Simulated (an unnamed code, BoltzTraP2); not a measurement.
## GaP: band edges, effective masses and transport

How do electrons and holes move in GaP? Find the band edges, their curvature and the transport coefficients against doping.

Program: the unnamed code. Level of theory: DFT LDA, scalar-relativistic, plane waves, PAW. Results are calculated unless marked as measured.

**1. The structure**

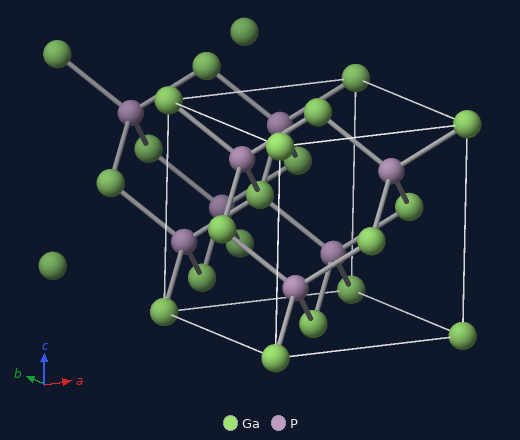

The starting structure, seen slightly off an axis (gallium green, phosphorus pink). 1×2×1 cells are drawn. This picture shows the conventional cell, with its axes. Bonds to atoms that aren't drawn are left out. Some periodic images of atoms are drawn too.

**2. A first look on a coarse mesh**

A coarse mesh with broad smearing shows cheaply whether there is a gap and how far the cell is from rest. The later settings follow from it.

input.yaml

```yaml
crystal:
  lattice:
    - [0.0, 2.72525, 2.72525]
    - [2.72525, 0.0, 2.72525]
    - [2.72525, 2.72525, 0.0]
  atoms:
    - { symbol: Ga, position: [0.0, 0.0, 0.0] }
    - { symbol: P, position: [0.75, 0.75, 0.75] }
kpoints:
  mp_grid: { grid: [6, 6, 6] }
hamiltonian:
  xc: lda
scf:
  occupations: { method: gaussian, width: 0.1 }
output:
  forces: true
  stress: true
  eigenvalues: true
```

On the command line:

```sh
$ dft run input.yaml --threads 2 --pin off --max-ram 5120MiB --backend cpu --events-out ev --progress --plain --runs-dir out
```

Numbers of over 12 decimals in the logs are rounded to 6 here.

The log of the run:

```text
Engine: dft, aarch64-unknown-linux-gnu
Pseudopotentials: kind: paw
Pseudopotential: Ga, paw, valence charge 13, recommended cutoff 420 eV (normal), Ga.paw
Pseudopotential: P, paw, valence charge 5, recommended cutoff 420 eV (normal), P.paw
Functional definition: SPW92
  exchange = slater_x
  correlation = pw_c
Crystal: 2 atoms, lattice volume = 40.481 Å³
Basis set: ecut = 420 eV, 749 PW (Γ)
Bands: 13, of which v1, the nominal top of the filled ones, is band 9 counted from 1 (8 counted from 0)
Symmetry: 24 space group operations
Space group: F-43m (ITA 216), of the structure as read, at distance tolerance 3.4e-5 Å
k-points: 16 of 216 (time reversal used)
Non-local potential: Ga, projectors of the file, l = 0: 2, l = 1: 2, l = 2: 3, l = 3: 1
Non-local potential: P, projectors of the file, l = 0: 2, l = 1: 2, l = 2: 2
PAW form: soft (Blöchl's): semilocal exchange-correlation on the pseudo side does not see the compensation charge
PAW frozen core: Ga, regenerated for the run's functional, and the local potential with it (the file was generated under x = pbe(κ = 0.804, μ = 0.219515), c = pbe(β = 0.066725))
PAW frozen core: P, regenerated for the run's functional, and the local potential with it (the file was generated under x = pbe(κ = 0.804, μ = 0.219515), c = pbe(β = 0.066725))
PAW one-centre angular grid: Ga, 590 points (default); XC on 64 Gauss nodes
PAW one-centre angular grid: P, 110 points (default); XC on 64 Gauss nodes
Initial density: superposition of atomic densities (neutral atoms: chi_scale 0, normalization atom), corrected by the library's trained network
Initial wavefunctions: pseudopotential atomic-orbital guess
Functional: x = slater, c = lda
SCF iter   1: F=—  HF=-4433.744243 eV  |F-HF|=—  |Δ(HF+E_count)|=         —  Δρ=6.00e-3  dr2=1.48e-2  ethr=1.77e-3  ⟨swp⟩=6.1  Hψ=1343  notcnv=0
preconditioner: auto → none  [insulator: Δε(μ)=1.435 eV  Ē_g=15.498 eV  σ=0.100 eV  W_gap=1.00  n_scr=14 (ndim 8)  ℏωp=24.8 eV  f_vac=0.011  D(μ)=0.00/eV (n_scr^D=0)  ε∞_Penn≈3.6]
SCF iter   2: F=—  HF=-4433.739057 eV  |F-HF|=—  |Δ(HF+E_count)|=   5.19e-3  Δρ=2.96e-3  dr2=1.55e-3  ethr=8.21e-5  ⟨swp⟩=2.0  Hψ=377  notcnv=0
SCF iter   3: F=—  HF=-4433.738648 eV  |F-HF|=—  |Δ(HF+E_count)|=   4.09e-4  Δρ=9.40e-4  dr2=2.74e-4  ethr=8.63e-6  ⟨swp⟩=2.0  Hψ=357  notcnv=0
SCF iter   4: F=—  HF=-4433.738546 eV  |F-HF|=—  |Δ(HF+E_count)|=   1.02e-4  Δρ=3.47e-4  dr2=2.23e-5  ethr=1.52e-6  ⟨swp⟩=2.0  Hψ=350  notcnv=0
SCF iter   5: F=—  HF=-4433.738545 eV  |F-HF|=—  |Δ(HF+E_count)|=   1.01e-6  Δρ=1.85e-5  dr2=9.81e-8  ethr=1.24e-7  ⟨swp⟩=2.9  Hψ=361  notcnv=0
SCF iter   6: F=-4433.738545 eV  HF=-4433.738545 eV  |F-HF|=4.53e-9  |Δ(HF+E_count)|=   9.78e-9  Δρ=3.75e-6  dr2=6.86e-9  ethr=5.45e-10  ⟨swp⟩=4.3  Hψ=1142  notcnv=0
SCF 1 converged in 6 iterations: F = -4433.738545 eV  dr2 = 6.86e-9
  greatest PAW one-centre occupation: 0.994 electrons in one spin orbital (limit 2), on the Ga atom at site 0 (counted from 0), in its partial waves of l = 2
SCF converged after 6 iterations
Free energy (F): -4433.738545 eV
Harris-Foulkes:  -4433.738545 eV  (|F-HF|=4.53e-9)
Internal energy: -4433.738545 eV  (E = F + TS)
E sigma→0 (E₀):  -4433.738545 eV
Fermi energy:    7.591949 eV
--- Per-component energies (eV) ---
  E_band       = -64.404351
  E_kinetic    = 186.696896
  E_local      = -2206.027473  (includes V_loc(G=0)·N_el)
  E_nonlocal   = 462.041107
  E_hartree    = 1017.480559
  E_xc         = -130.094122
  E_vxc        = -119.631437  (∫ρ·V_xc dr)
  E_paw        = -2453.036283  (= ΣΔE_a)
  E_vpaw       = -422.446270  (= ΣTr[D̂ρ^β])
  E_aug_tail   = -0.000117  (compensation charges beyond the density's cutoff)
  E_ewald      = -1312.644944
  E_core_change = 1.845831  (= ΣΔE_core)
  E_smearing   = -0.000000  (= −TS)
  E_closure    = -0.000000  (closes the sum)
  Σ components = -4433.738545   (vs F -4433.738545, Δ=0.00e0)
--- Forces (eV/Å), atoms counted from 1 ---
  atom   1  Ga    -0.00000000    -0.00000000    -0.00000000
  atom   2  P      0.00000000    -0.00000000    -0.00000000
  max |Σ_I F_I| component: 1.48e-16 eV/Å
--- Stress (GPa, compression-positive) ---
       -2.730408      -0.000000      -0.000000
       -0.000000      -2.730408       0.000000
       -0.000000       0.000000      -2.730408
  P = ⅓ Tr σ = -2.7304 GPa (-27.304 kbar)
--- Band table (eV; the first three rows and the last of 16) ---
  k-point 0: bands = [... 5 lower, -5.6732, 6.8480, 6.8480, 6.8480, 8.4543, 10.6292, 10.6292, 10.6292]
  k-point 1: bands = [... 5 lower, -5.3172, 4.4042, 6.4703, 6.4703, 9.0909, 11.1818, 11.1818, 11.7258]
  k-point 2: bands = [... 5 lower, -4.3650, 1.5694, 5.9296, 5.9296, 8.5719, 11.5617, 11.5617, 14.2503]
  k-point 15: bands = [... 5 lower, -2.6005, 0.1418, 3.4274, 3.5340, 10.1911, 10.3705, 14.2598, 14.2846]
```

Elapsed: 1.1 s, on 2 threads of Arm Neoverse N1, shared host; peak memory 0.27 GiB; 1.9 s of CPU time.

This step gave:

```
free energy                         : -4433.7385 eV
pressure                            : -2.730 GPa
energy per atom                     : -2216.8693 eV
volume per atom                     : 20.24 Å³
VBM k                               : 0, 0, 0
CBM k                               : 0, -0.5, -0.5
gap on the ground-state mesh        : 1.491 eV
direct gap on the ground-state mesh : 1.606 eV
```

The cell starts stretched (-2.7 GPa), and the mesh shows a gap of 1.49 eV.

**3. Relaxation**

Band edges move by tens of meV for each per cent of volume, so cell and ions are relaxed before anything is read from the bands.

input.yaml, the sections that differ from step 2:

```yaml
kpoints:
  mp_grid: { grid: [8, 8, 8] }
scf:
  occupations: { method: gaussian, width: 0.02 }
output:
  forces: true
  stress: true
  eigenvalues: true
  write_density: true
  write_potential: true
  elf: true
  volumetric_format: npy
relax:
  adjacent_minimum: "off"
  f_tol: 0.005
  max_steps: 80
  cell: { stress_tol: 0.05 }
# crystal, hamiltonian: as in step 2
```

The log of the run:

```text
[...]
Crystal: 2 atoms, lattice volume = 40.481 Å³
Basis set: ecut = 420 eV, 749 PW (Γ)
Bands: 13, of which v1, the nominal top of the filled ones, is band 9 counted from 1 (8 counted from 0)
Symmetry: 24 space group operations
[...]
k-points: 29 of 512 (time reversal used)
[...]
SCF iter   1: F=—  HF=-4433.760307 eV  |F-HF|=—  |Δ(HF+E_count)|=         —  Δρ=6.34e-3  dr2=1.69e-2  ethr=1.77e-3  ⟨swp⟩=6.5  Hψ=2583  notcnv=0
[...]
SCF iter   6: F=-4433.754006 eV  HF=-4433.754006 eV  |F-HF|=6.66e-9  |Δ(HF+E_count)|=   1.41e-8  Δρ=4.07e-6  dr2=8.53e-9  ethr=5.56e-10  ⟨swp⟩=10.6  Hψ=2683  notcnv=0
SCF 1 converged in 6 iterations: F = -4433.754006 eV  dr2 = 8.53e-9
[...]
relax step   1: F+E_penalty+E_count = -4433.75400642 eV  Δ(F+E_penalty+E_count) = +0.000e0 eV  max|allowed force component| = 2.591e-16 eV/Å  Δτ_max = 0.0000 Å  P = -2.749 GPa  Ω = 40.481 Å³  (6 SCF iters, dr2 threshold 1.00e-7 eV, accepted)
Crystal: 2 atoms, lattice volume = 39.560 Å³
[...]
iter 1 solved again at ethr=4.96e-6 eV; its pass at ethr=3.10e-3 eV (dr2=8.93e-4 eV) is discarded
[...]
SCF iter   5: F=-4433.764752 eV  HF=-4433.764752 eV  |F-HF|=3.06e-9  |Δ(HF+E_count)|=   3.75e-7  Δρ=1.51e-5  dr2=5.05e-8  ethr=1.11e-9  ⟨swp⟩=11.2  Hψ=3374  notcnv=0
SCF 2 converged in 5 iterations: F = -4433.764752 eV  dr2 = 5.05e-8
relax step   2: F+E_penalty+E_count = -4433.76475210 eV  Δ(F+E_penalty+E_count) = -1.075e-2 eV  max|allowed force component| = 5.089e-17 eV/Å  Δτ_max = 0.0000 Å  P = -0.861 GPa  Ω = 39.560 Å³  energy of the carried Pulay correction = +2.548e-4 eV  (5 SCF iters, dr2 threshold 2.00e-7 eV, accepted)
Crystal: 2 atoms, lattice volume = 39.154 Å³
[...]
SCF iter   4: F=-4433.765902 eV  HF=-4433.765902 eV  |F-HF|=2.12e-7  |Δ(HF+E_count)|=   7.81e-7  Δρ=2.39e-5  dr2=1.16e-7  ethr=1.11e-9  ⟨swp⟩=10.4  Hψ=3393  notcnv=0
SCF 3 converged in 4 iterations: F = -4433.765902 eV  dr2 = 1.16e-7
relax step   3: F+E_penalty+E_count = -4433.76590202 eV  Δ(F+E_penalty+E_count) = -1.150e-3 eV  max|allowed force component| = 7.633e-17 eV/Å  Δτ_max = 0.0000 Å  P = +0.052 GPa  Ω = 39.154 Å³  energy of the carried Pulay correction = +3.690e-4 eV  (4 SCF iters, dr2 threshold 2.00e-7 eV, accepted)
[...]
relax step   4: F+E_penalty+E_count = -4433.76589950 eV  Δ(F+E_penalty+E_count) = +2.513e-6 eV  max|allowed force component| = 7.864e-17 eV/Å  Δτ_max = 0.0000 Å  P = +0.001 GPa  Ω = 39.176 Å³  energy of the carried Pulay correction = +3.628e-4 eV  (4 SCF iters, dr2 threshold 6.71e-9 eV, accepted)
[...]
SCF iter   1: F=—  HF=-4433.765541 eV  |F-HF|=—  |Δ(HF+E_count)|=         —  Δρ=3.95e-5  dr2=1.17e-7  ethr=1.39e-6  ⟨swp⟩=2.9  Hψ=3481  notcnv=0
eigensolver tolerance schedule: the retry pair's looser diagonalisation over-reported the residual by 2138.94 of it (diagonalisation noise at 25.19 of the residual, at the tolerance the schedule requests for it); recorded, not acted on — ethr = c·dr2/N_el stays at c = 1.0e-1
[...]
SCF iter   2: F=—  HF=-4433.765545 eV  |F-HF|=—  |Δ(HF+E_count)|=   3.74e-6  Δρ=2.55e-5  dr2=7.78e-8  ethr=6.51e-10  ⟨swp⟩=2.7  Hψ=686  notcnv=0
[...]
SCF iter   5: F=-4433.765545 eV  HF=-4433.765545 eV  |F-HF|=6.37e-12  |Δ(HF+E_count)|=  3.55e-11  Δρ=3.11e-7  dr2=8.65e-12  ethr=1.00e-12  ⟨swp⟩=5.2  Hψ=2180  notcnv=0
SCF 5 converged in 5 iterations: F = -4433.765545 eV  dr2 = 8.65e-12
relax step   5: F+E_penalty+E_count = -4433.76554487 eV  Δ(F+E_penalty+E_count) = +3.546e-4 eV  max|allowed force component| = 5.435e-17 eV/Å  Δτ_max = 0.0000 Å  P = -0.005 GPa  Ω = 39.176 Å³  stress off target by 4.62e-3 GPa  SCF on the basis re-selected at this cell (its energy is not comparable with the rows above)  (5 SCF iters)
basis re-selected at this cell: Δ(F+E_penalty+E_count) = +3.546e-4 eV, ΔP = -0.005 GPa vs the last step (what re-selecting the basis moved, of the pressure what is left beyond the Pulay correction that the steps carried, after the strain that the cell walked since its last selection, with what the two solves' SCF thresholds leave and, on support functions, any second-order correction that the steps lacked; it is no m [...]
SCF converged after 5 iterations
Free energy (F): -4433.765545 eV
[...]
Internal energy: -4433.765545 eV  (E = F + TS)
E sigma→0 (E₀):  -4433.765545 eV
Fermi energy:    7.976979 eV
[...]
--- Stress (GPa, compression-positive) ---
       -0.004624      -0.000000      -0.000000
       -0.000000      -0.004624       0.000000
       -0.000000       0.000000      -0.004624
  P = ⅓ Tr σ = -0.0046 GPa (-0.046 kbar)
--- Band table (eV; the first three rows and the last of 29) ---
  k-point 0: bands = [... 5 lower, -5.5087, 7.2617, 7.2617, 7.2617, 9.1426, 11.0386, 11.0386, 11.0386]
  k-point 1: bands = [... 5 lower, -5.2976, 5.5793, 7.0151, 7.0151, 9.7185, 11.4059, 11.4059, 11.6762]
  k-point 2: bands = [... 5 lower, -4.6974, 3.2512, 6.5579, 6.5579, 9.3632, 11.9249, 11.9249, 13.6086]
  k-point 28: bands = [... 5 lower, -2.2470, 0.4738, 3.4835, 3.6265, 11.8601, 12.1655, 13.2567, 13.3183]
--- Relaxed structure (4 steps of the walk, 4 accepted, 1 SCFs on fresh bases) ---
  F+E_penalty+E_count = -4433.76554487 eV   max|allowed force component| = 5.435e-17 eV/Å   (the final SCF, on the basis selected at the relaxed cell)
  cell:  # Å, volume = 39.1760 Å³
    - [0, 2.695650, 2.695650]
    - [2.695650, 0, 2.695650]
    - [2.695650, 2.695650, 0]
  atoms:
    - { symbol: Ga, position: [0, 0, 0] }
    - { symbol: P, position: [0.750000, 0.750000, 0.750000] }
```

Elapsed: 9.5 s, on 2 threads; peak memory 0.31 GiB.

The steps of the relaxation:

```csv
step,energy less that of the first step (eV),largest force component (eV/Å),pressure (GPa),volume (Å³)
1,0.0000,0.0000,-2.75,40.48
2,-0.0107,0.0000,-0.86,39.56
3,-0.0119,0.0000,0.05,39.15
4,-0.0119,0.0000,0.00,39.18
5*,-0.0115,0.0000,0.00,39.18
```

Relaxation steps marked * repeat the geometry before them on a plane-wave basis chosen anew for their cell, so energy and pressure can jump there.

Forces are held to the 24 operations that the run works with; a distortion that breaks them can't arise in this run.

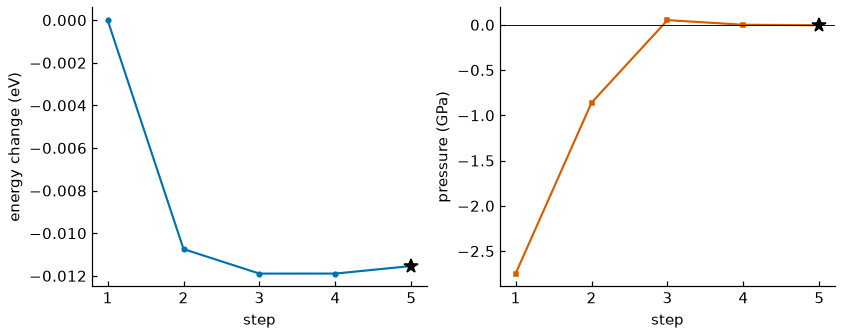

Energy and pressure along the relaxation. Stars mark steps on a basis chosen anew.

| conventional cell, symmetrised | before | after | change |
| --- | --- | --- | --- |
| a (Å) | 5.451 | 5.391 | -1.1 % |
| b (Å) | 5.451 | 5.391 | -1.1 % |
| c (Å) | 5.451 | 5.391 | -1.1 % |
| volume (Å³/atom) | 20.24 | 19.59 | -3.2 % |

Final coordinates:

```cif
data_structure
_symmetry_space_group_name_H-M 'P 1'
_symmetry_Int_Tables_number 1
_cell_length_a 3.8122
_cell_length_b 3.8122
_cell_length_c 3.8122
_cell_angle_alpha 60.000
_cell_angle_beta 60.000
_cell_angle_gamma 60.000
_cell_volume 39.18
loop_
_atom_site_label
_atom_site_type_symbol
_atom_site_fract_x
_atom_site_fract_y
_atom_site_fract_z
_atom_site_occupancy
Ga1 Ga 0.00000 0.00000 0.00000 1
P2 P 0.75000 0.75000 0.75000 1
```

Numbers from this step:

```
free energy                         : -4433.7655 eV
pressure                            : -0.004624 GPa
energy per atom                     : -2216.8828 eV
volume per atom                     : 19.59 Å³
gap on the ground-state mesh        : 1.431 eV
direct gap on the ground-state mesh : 1.881 eV
```

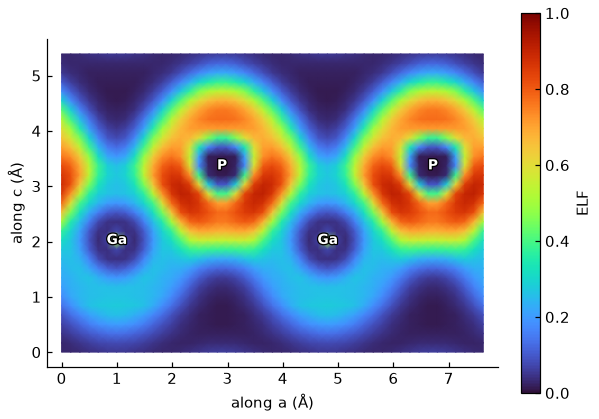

ELF in the ac plane of a cell with a along [110], b along [-110] and c along [001] of the cube at fractional y = 0.000, with atoms of Ga and P within 0.2 Å of it. It is the smooth field of the valence electrons, not physical close to the nuclei. The map starts off the cell's origin, so that atoms lie inside it.

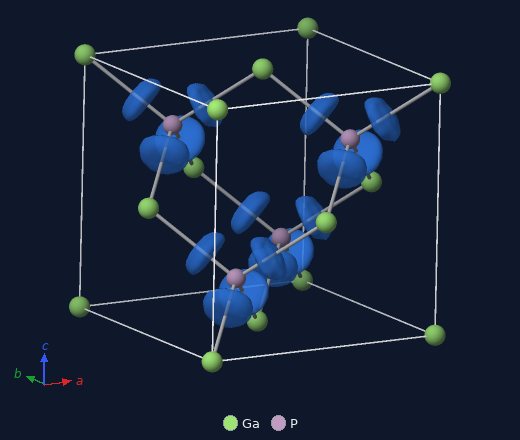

Surface of ELF = 0.83. Bonds to atoms that aren't drawn are left out.

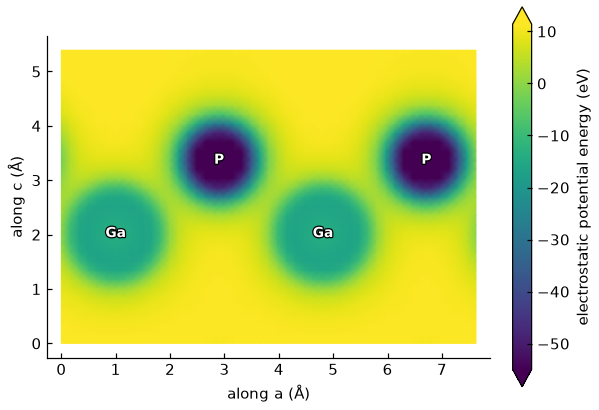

Electrostatic potential energy in the ac plane of a cell with a along [110], b along [-110] and c along [001] of the cube at fractional y = 0.000, with atoms of Ga and P within 0.2 Å of it. With pseudopotentials it is smooth inside the atoms' cores, unlike the true potential. The map starts off the cell's origin, so that atoms lie inside it.

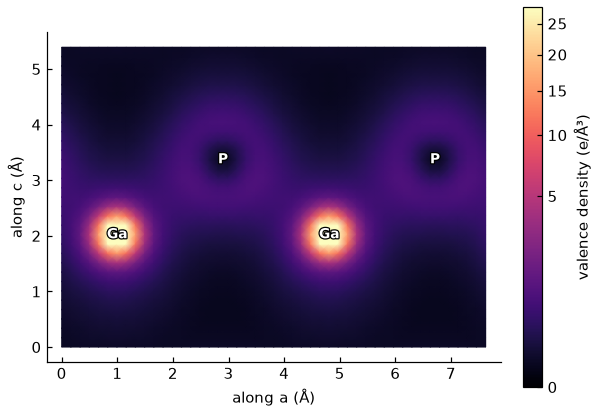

Valence density in the ac plane of a cell with a along [110], b along [-110] and c along [001] of the cube at fractional y = 0.000, with atoms of Ga and P within 0.2 Å of it. It is the smooth field of the valence electrons, not physical close to the nuclei. The map starts off the cell's origin, so that atoms lie inside it. The colour scale is stretched toward low values.

**4. Tighter thresholds**

The runs that follow take small differences, which need a base closer to rest than an ordinary relaxation gives.

input.yaml

```yaml
crystal:
  lattice:
    - [0.0, 2.6956501222, 2.6956501222]
    - [2.6956501222, 0.0, 2.6956501222]
    - [2.6956501222, 2.6956501222, 0.0]
  atoms:
    - { symbol: Ga, position: [0.0, 0.0, 0.0] }
    - { symbol: P, position: [0.75, 0.75, 0.75] }
kpoints:
  mp_grid: { grid: [8, 8, 8] }
hamiltonian:
  xc: lda
scf:
  occupations: { method: fixed }
output:
  forces: true
  stress: true
  eigenvalues: true
relax:
  adjacent_minimum: "off"
  f_tol: 0.001
  max_steps: 60
  cell: { stress_tol: 0.01 }
```

The log of the run:

```text
[...]
Crystal: 2 atoms, lattice volume = 39.176 Å³
Basis set: ecut = 420 eV, 749 PW (Γ)
Bands: 13, of which v1, the nominal top of the filled ones, is band 9 counted from 1 (8 counted from 0)
Symmetry: 24 space group operations
[...]
k-points: 29 of 512 (time reversal used)
[...]
k-point 28: bands = [... 5 lower, -2.2470, 0.4738, 3.4835, 3.6265, 11.8601, 12.1655, 13.2567, 13.3183]
--- Relaxed structure (1 steps of the walk, 1 accepted, 1 SCFs on fresh bases) ---
[...]
cell:  # Å, volume = 39.1760 Å³
    - [0.0, 2.6956501222, 2.6956501222]
    - [2.6956501222, 0.0, 2.6956501222]
    - [2.6956501222, 2.6956501222, 0.0]
  atoms:
    - { symbol: Ga, position: [0.0, 0.0, 0.0] }
    - { symbol: P, position: [0.75, 0.75, 0.75] }
[key lines of the parts left out:]
SCF converged after 6 iterations
Free energy (F): -4433.765545 eV
Fermi energy:    7.261653 eV
P = ⅓ Tr σ = -0.0046 GPa (-0.046 kbar)
```

The job ended after 3.9 s (2 threads; peak memory 0.3 GiB).

Little changed from the start: no atom moved by 0.005 Å and no cell edge by 0.1 %.

Numbers from this step:

* pressure: -0.004623 GPa

[end of part 1 of 3]

[Launcher and loader lines and one remark on files are left out of these logs.]

[Logs are printed without paths, hosts, clocks, repeated set-up lines and the standing remarks that a program may print on its own settings, such as how far it seeks lower states.]

[Hosts, paths, dates, database ids (printed as entryN), source tags and the programs' standing remarks are cut or masked in the printed files.]
